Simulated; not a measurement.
# V_Zn (+1) in a 54-atom cell of ZnS (F-43m), part 2 of 2

One charge state (+1) of a vacancy in ZnS (F-43m), run in a cell of 54 host atoms with 1 Zn taken out.

Plane-wave PAW DFT, r2SCAN; relaxation and single points of a defect supercell at fixed charge in a uniform background.

So far: Set-up; Geometry, r2SCAN.

## (2) Geometry, r2SCAN (continued)

Level of this step: plane-wave PAW DFT, r2SCAN; relaxation of all atoms of a defect supercell at fixed charge in a uniform background; PAW set soft_1.

The steps of the relaxation:

```tsv
step	energy less that of the first step (eV)	largest force component (eV/Å)
1	0.0000	0.7340
2	-0.4137	0.4576
3	-0.6320	0.0878
4	-0.6391	0.0555
5	-0.6408	0.0263
6	-0.6411	0.0045
7	-0.6411	0.0021
8	-0.6411	0.0009
9	-0.6411	0.0009
10	-0.6411	0.0028
11	-0.6411	0.0065
12	-0.6401	0.0361
13	-0.6411	0.0061
14	-0.6411	0.0061
15	-0.6409	0.0216
16	-0.6412	0.0040
17	-0.6383	0.0557
18	-0.6412	0.0026
19	-0.6412	0.0068
```

Relaxation steps 12, 15, 17 were tried and not accepted.

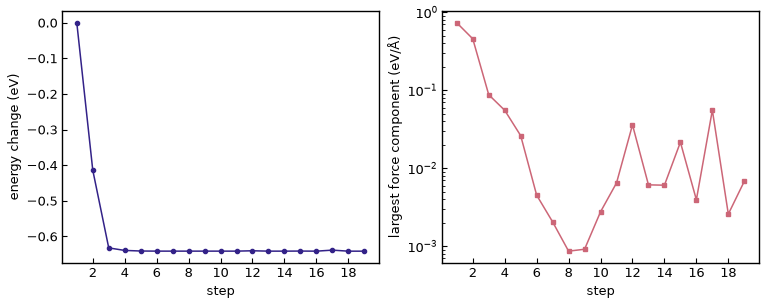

Energy and largest force along the relaxation.

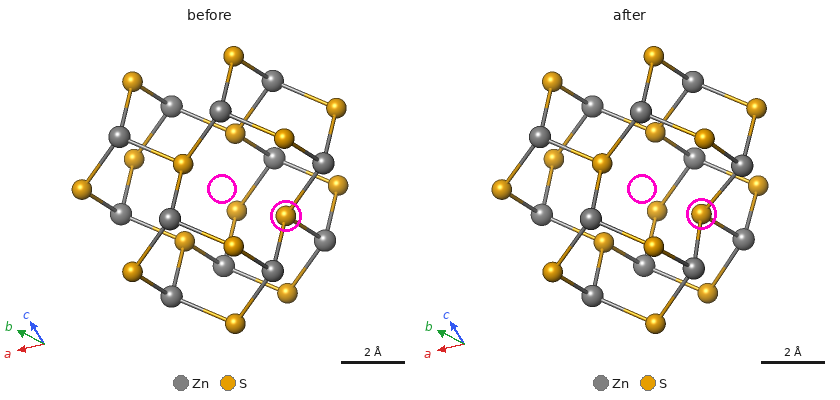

Before and after: the atoms that start within 5 Å of the centre. S22, which moves most, is ringed if it is among them. A ring with no atom in it marks the empty centre.

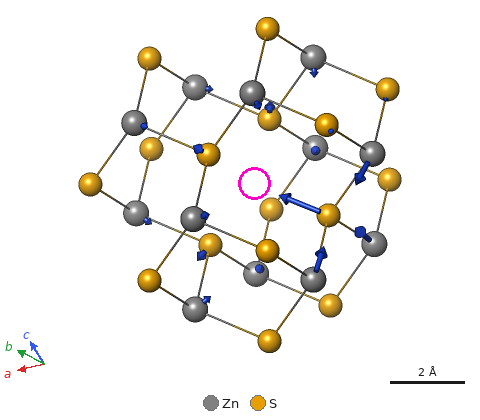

Displacements in the relaxation from the typed sites near the centre, exaggerated, the mean shift taken out; the longest in the cell stands for 0.16 Å. A ring marks the centre wherever it is empty.

The atoms that moved most (Å, from the sites as typed, ahead of the random displacement, the mean shift of all atoms taken out):

```tsv
atom	dx	dy	dz	length
S22	0.092	0.097	0.096	0.164
Zn41	0.066	-0.070	0.054	0.111
Zn45	0.066	0.053	-0.070	0.110
Zn29	-0.068	0.053	0.054	0.101
S28	0.030	-0.020	0.031	0.048
S40	-0.025	0.029	0.029	0.048
S24	0.030	0.030	-0.021	0.048
Zn5	0.013	-0.033	-0.003	0.036
```

The largest force component ends at 0.0068 eV/Å, within the tolerance of 0.02 eV/Å. The energy fell by 0.64 eV, counted from the randomly displaced start.

The atoms nearest to the centre after the run:

```tsv
atom	distance (Å)
S22	2.168
S40	2.380
S24	2.382
S28	2.385
Zn41	3.724
Zn45	3.726
Zn29	3.737
Zn5	3.776
Zn9	3.778
Zn37	3.779
Zn50	3.783
Zn25	3.783
Zn35	3.784
Zn11	3.790
Zn43	3.797
Zn52	3.800
```

## (3) Single point on the relaxed structure

The relaxed structure is kept and the sampling changed to a 2×2×2 shifted mesh. This run also reports how far each state near the gap is spread, and the spin density at the nuclei.

The sampling is now a 2×2×2 shifted mesh.

Input file qp1_M1.point/input.yaml:

```yaml
crystal:
  checkpoint: "../qp1_M1.relax.run"
  host: checkpoint
total_charge: 1
basis:
  ecutwfc: 500
  xc_grid: 2
hamiltonian:
  xc: r2scan
  pseudopotentials: { kind: paw, paw: { folder: soft_1 } }
kpoints:
  mp_grid: { grid: [2, 2, 2], shift: [0.5, 0.5, 0.5] }
magnetization:
  spin_polarized: true
  initial_magnetization: 1
  spin_locking: { lock_magnetization: hard }
scf:
  occupations: { method: fermi_dirac, width: 0.01 }
  max_iter: 100
output:
  forces: true
  eigenvalues: true
  charged_corrections:
    epsilon: 6.09
    static_epsilon: 9.21
    defect_position: [0.666667, 0.333333, 0.666667]
  eigenstates: { localisation: true }
  populations: true
  efg: {}
checkpoint:
  read: "../qp1_M1.relax.run"
  write: "../qp1_M1.point.run"
  compress: false
  write_wavefunctions: false
  write_every: 100000
```

On the command line:

```bash
$ dft run input.yaml --threads 4 --pin off --max-ram 15073MiB --backend cpu --events-out ev --progress --plain --runs-dir out
```

Numbers of over 12 decimals in the logs are rounded to 6 here.

The log of the run:

```text
[...]
crystal.checkpoint: the structure is that of <dir>, a `relax` run, at its step 19: its result, under r2scan at a charge of 1 e; 53 atoms read, 0 with a starting moment; crystal.structure_sha256 for this input is
[...]
Crystal: 53 atoms, lattice volume = 1057.178 Å³
Basis set: ecut = 500 eV, 26813 PW (Γ), exchange–correlation on 180×180×180 points (8 copies of the dense FFT grid, shifted against one another)
Bands: 290, of which v1, the nominal top of the filled ones, is band 237 counted from 1 (236 counted from 0)
Symmetry: 1 space group operations
[...]
k-points: 4 of 8 (time reversal used)
[...]
Stability of the state it starts from, as read at its close in the collinear treatment: not read, because the mixer in use, unlike msr1, does not test its closes by its own steps (another_mixer); its run was given moments
Starting moments: Σ|m| = 1 μB on 53 of 53 sites; this step starts from the density that it was given
[...]
SCF iter  16: F=-110978.091060 eV  HF=-110978.091060 eV  |F-HF|=3.35e-9  |Δ(HF+E_count)|=   1.46e-8  Δρ=3.96e-7 (↑3.93e-7 ↓3.96e-7)  dr2=6.86e-9  dr2_τ=3.16e-11  dr2_m=1.18e-10  M=1.000 μB ∫|m|=1.839 μB  ethr=4.27e-12  ⟨swp⟩=3.0  Hψ=6013  notcnv=0
SCF 1 converged in 16 iterations: F = -110978.091060 eV  dr2 = 6.86e-9
[...]
this state was not tested for a lower state beside it, because the mixer in use, unlike msr1, does not test its closes by its own steps (another_mixer; see scf.mixing.algorithm and scf.lower_state_search)
SCF converged after 16 iterations
Magnetization: 1.0000 μB (237.0000 up, 236.0000 down)
Absolute magnetization: 1.8563 μB (∫|ρ↑−ρ↓|, with the PAW one-centre terms)
[...]
Per-site moments (μB) at R_I (Å): [(-0.0023734, 0.960058), (0.037007, 0.962234), (-0.00266436, 0.961341), [... 50 left out ...]
Free energy (F): -110978.091060 eV
[...]
Internal energy: -110978.086335 eV  (E = F + TS)
E sigma→0 (E₀):  -110978.088698 eV
Entropy (-TS):   -0.004725 eV (-0.089 meV/atom)
Fermi energy:    5.108707 (↑ 5.108575, ↓ 5.134545) eV
[...]
--- Forces (eV/Å), atoms counted from 1 ---
  atom   1  Zn    -0.00868055     0.01740437     0.02320064
  atom   2  S      0.01216091     0.00330801    -0.01026876
  [... 2 atoms left out ...]
  atom   5  Zn     0.00986497     0.03027592     0.02833768
  [... 3 atoms left out ...]
  atom   9  Zn     0.00773269     0.02974540     0.02820234
  [... 12 atoms left out ...]
  atom  22  S     -0.03627298    -0.12531815    -0.11037511
  [... 1 atom left out ...]
  atom  24  S     -0.06033241    -0.06390164    -0.02630266
  [... 3 atoms left out ...]
  atom  28  S     -0.05985033    -0.03057572    -0.06657383
  atom  29  Zn     0.21814596     0.00623213     0.00045292
  [... 7 atoms left out ...]
  atom  37  Zn     0.02533002     0.03003996     0.04627899
  [... 2 atoms left out ...]
  atom  40  S     -0.00310599    -0.06155266    -0.06593887
  atom  41  Zn    -0.08476151     0.26868724    -0.01996663
  [... 3 atoms left out ...]
  atom  45  Zn    -0.08024294    -0.00991026     0.26235572
  [... 8 atoms left out ...]
  max |Σ_I F_I| component: 1.85e-4 eV/Å
--- PAW observables at the nuclei: V_zz in 10²¹ V/m², potentials from the cell's mean, atoms counted from 1 ---
  [... 8 lines on atoms farther from the defect left out ...]
  atom   5  Zn V_zz =    +1.843148   η = 0.7543   by run symmetry: allowed
            electrostatic potential = -3942.032697 V   contact ρ = 169878.943833 e/Å³   contact ρ_s (e/Å³): all electrons -0.196843, valence -0.191439
  [... 6 lines on atoms farther from the defect left out ...]
  atom   9  Zn V_zz =    +1.846673   η = 0.7395   by run symmetry: allowed
[...]
atom  22  S  V_zz =    +0.325418   η = 0.0878   by run symmetry: allowed
[...]
atom  24  S  V_zz =    +2.037905   η = 0.3239   by run symmetry: allowed
[...]
atom  28  S  V_zz =    +2.056687   η = 0.3210   by run symmetry: allowed
[...]
atom  29  Zn V_zz =    -1.819484   η = 0.1504   by run symmetry: allowed
[...]
atom  37  Zn V_zz =    +1.717556   η = 0.8561   by run symmetry: allowed
[...]
atom  40  S  V_zz =    +1.866364   η = 0.3647   by run symmetry: allowed
[...]
atom  41  Zn V_zz =    -2.275540   η = 0.2113   by run symmetry: allowed
[...]
atom  45  Zn V_zz =    -2.223841   η = 0.2263   by run symmetry: allowed
[...]
--- Charged-cell corrections in eV (Makov–Payne, q = +1.000 e, ε = 6.090 of the electrons, 9.210 with the ions) ---
[...]
E_corr1          = +0.335193  (monopole, q²α_M/2εL)
  F Makov-Payne    = n/a  (the rows are of the electrons' constant alone; dft place-levels tells what screens the charge)
[...]
--- Band table (eV; the first three rows and the last of 8) ---
[...]
[... further k-points left out ...]
--- Löwdin populations: 53 sites ---
  site symbol       q [e]    m [muB]
     0     Zn     10.6706    -0.0004
     1      S      7.0529     0.0557
  [... 2 atoms left out ...]
     4     Zn     10.6659    -0.0001
  [... 3 atoms left out ...]
     8     Zn     10.6657    -0.0001
  [... 12 atoms left out ...]
    21      S      6.9177     0.2222
  [... 1 atom left out ...]
    23      S      6.9148     0.2617
  [... 3 atoms left out ...]
    27      S      6.9145     0.2631
    28     Zn     10.6729     0.0004
  [... 7 atoms left out ...]
    36     Zn     10.6660    -0.0000
  [... 2 atoms left out ...]
    39      S      6.9182     0.2480
    40     Zn     10.6728     0.0005
  [... 3 atoms left out ...]
    44     Zn     10.6729     0.0005
  [... 8 atoms left out ...]
  spilling = 0.010356 (of n_electrons = 473.000000)
```

Wall time 7.4 min (4 threads of Arm Neoverse V2, shared host); peak memory 7.9 GiB.

The column dr2 measures how far the density is from self-consistency, as an energy; F and HF (Harris–Foulkes) agree once it is small.

Under r2SCAN at a 2×2×2 shifted mesh the largest force component on this structure is 0.27 eV/Å, so it isn't at rest in these settings.

States next to the filling edge at the first k-point, on the run's own zero (eigenstates.tsv). The participation number counts the atoms that a state is spread over, of 53; bands count from 0.

```tsv
spin	band	energy (eV)	occupation	participation	largest share on	share
down	230	4.698	1.00	34.0	S47	0.06
down	231	4.769	1.00	33.0	S53	0.06
down	232	4.779	1.00	32.7	S12	0.07
down	233	5.029	1.00	7.1	S22	0.34
down	234	5.052	1.00	24.8	S28	0.10
down	235	5.056	1.00	25.8	S40	0.12
down	236	5.419	0.00	11.4	S40	0.24
down	237	5.421	0.00	10.8	S28	0.21
down	238	8.560	0.00	51.1	Zn39	0.03
down	239	9.280	0.00	46.6	Zn39	0.03
down	240	9.458	0.00	39.8	Zn21	0.07
up	230	4.640	1.00	35.0	S6	0.04
up	231	4.717	1.00	27.7	S28	0.08
up	232	4.725	1.00	26.7	S40	0.11
up	233	4.780	1.00	33.4	S22	0.10
up	234	4.885	1.00	25.4	S28	0.11
up	235	4.897	1.00	25.9	S40	0.13
up	236	5.262	0.00	38.9	S28	0.05
up	237	5.271	0.00	38.7	S40	0.06
up	238	8.540	0.00	51.2	Zn39	0.03
up	239	9.263	0.00	46.4	Zn39	0.03
up	240	9.437	0.00	39.6	Zn21	0.07
```

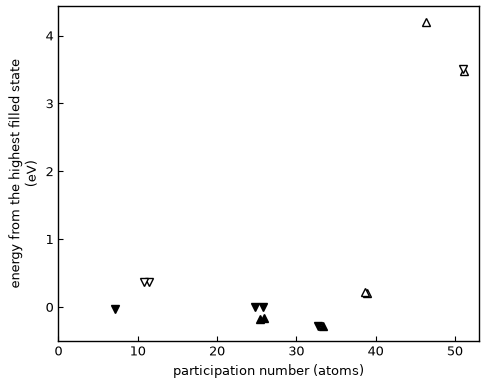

States next to the filling edge at the first k-point: energy against spread. Filled marks are occupied, open marks empty; triangles up and down are the spins.

Löwdin populations of the atoms near the centre, and their excess over far atoms of the same element, which can also hold differences between inequivalent host sites (the log counts sites from 0):

```tsv
atom	distance from the centre (Å)	electrons	excess
S22	2.17	6.918	-0.162
S40	2.38	6.918	-0.162
S24	2.38	6.915	-0.165
S28	2.38	6.914	-0.166
Zn41	3.72	10.673	0.003
Zn45	3.73	10.673	0.003
Zn29	3.74	10.673	0.003
Zn5	3.78	10.666	-0.004
```

The largest moments in the atoms' spheres: S28 0.16, S24 0.16, S40 0.15, S22 0.14, S32 0.04, S16 0.04 μB.

Contact couplings A = (2/3) μ0 ge μB gN μN ρs / (2S h), for each element's most abundant magnetic isotope:

```tsv
atom	isotope	distance from the centre (Å)	contact spin density (e/Å³)	A (MHz)
S22	33S	2.17	0.600	30.5
S28	33S	2.38	0.528	26.9
S24	33S	2.38	0.526	26.8
S40	33S	2.38	0.503	25.6
Zn50	67Zn	3.78	-0.211	-8.8
Zn37	67Zn	3.78	-0.211	-8.7
Zn35	67Zn	3.78	-0.206	-8.5
Zn25	67Zn	3.78	-0.204	-8.5
Zn5	67Zn	3.78	-0.197	-8.2
Zn9	67Zn	3.78	-0.196	-8.2
```

From the caveats of place-levels on the r2SCAN run of this state at a 2×2×2 shifted mesh, each cut to its opening words:

- charge +1 (1 μB): a band-filling correction moves a carrier to the host's band edge, which changes its energy by -0.165 eV
- charge +1 (1 μB): its alignment with the host at atomic sites is doubtful: the mean over the far sites moves by -0.1426 eV from their farther parts to their nearer, more than [...]
- charge +1 (1 μB): the host's ions (past the first shell or, of a walk that freed a part, those that it held) aren't shown at rest: they stand up to 0.112 Å off their sites, 1.72 [...]
- charge +1 (1 μB): flagged: stability check not made

## (4) Results

| Quantity | Value |
| --- | --- |
| charge | +1 |
| total moment | 1.00 μB, locked in the input |
| energy gained in the first finished relaxation of this state as set up | 0.64 eV, from the randomly displaced start |
| largest displacement from the ideal sites | 0.16 Å |
| atoms nearest to the centre | S 2.17, S 2.38, S 2.38, S 2.38, Zn 3.72, Zn 3.73, Zn 3.74, Zn 3.78, Zn 3.78, Zn 3.78, Zn 3.78, Zn 3.78, Zn 3.78 Å |
| states at the filling edge | filled in part |
| largest moment in an atom's sphere | 0.16 μB on S28; 2 others come within a tenth of that |

In words: At charge +1 the cell relaxes by 0.64 eV from its start (a figure that depends in part on that start) in its first finished relaxation; after the last one (r2SCAN) atoms stand up to 0.16 Å from the ideal sites. place-levels (r2SCAN) holds charge +1 at 1 μB (lowest) and 3 μB (0.08 eV over the lowest), and puts (+1/0) at 0.00 eV (with band filling) above the valence top, with a gap of 2.70 eV. The energy fell by 0.641 eV from the randomly displaced start; against the sites as typed, S22 ends farthest off, by 0.16 Å, once the mean shift is taken out. Against a neutral run at the same places, place-levels reads the difference in charge as narrow (1.38 Å where it is widest against the cell, wide from 1.62 Å); the carrier so read can be that of either run. Under r2SCAN at a 2×2×2 shifted mesh, some levels at the filling edge are filled in part, under a smearing of 0.01 eV. Under r2SCAN at a 2×2×2 shifted mesh, the place-levels run that reads this state adds a band-filling term of -0.16 eV, which it does where it finds carriers beyond a band edge of the host. What this leaves open: r2SCAN makes the gap too small and tends to spread out bound carriers; force components of up to 0.27 eV/Å remain in a run at the final settings.

[Logs are printed without paths, hosts, clocks, repeated set-up lines and the standing remarks that a program may print on its own settings, such as how far it seeks lower states.]

[Hosts, paths, dates, database ids (printed as entryN), source tags and the programs' standing remarks are cut or masked in the printed files.]

[A defect's name tells the site on which it was built; relaxed atoms can leave that site.]

[For some hosts the program warned that the k-mesh of the response run may be too coarse for force constants and the static dielectric constant; such warnings are not shown here.]
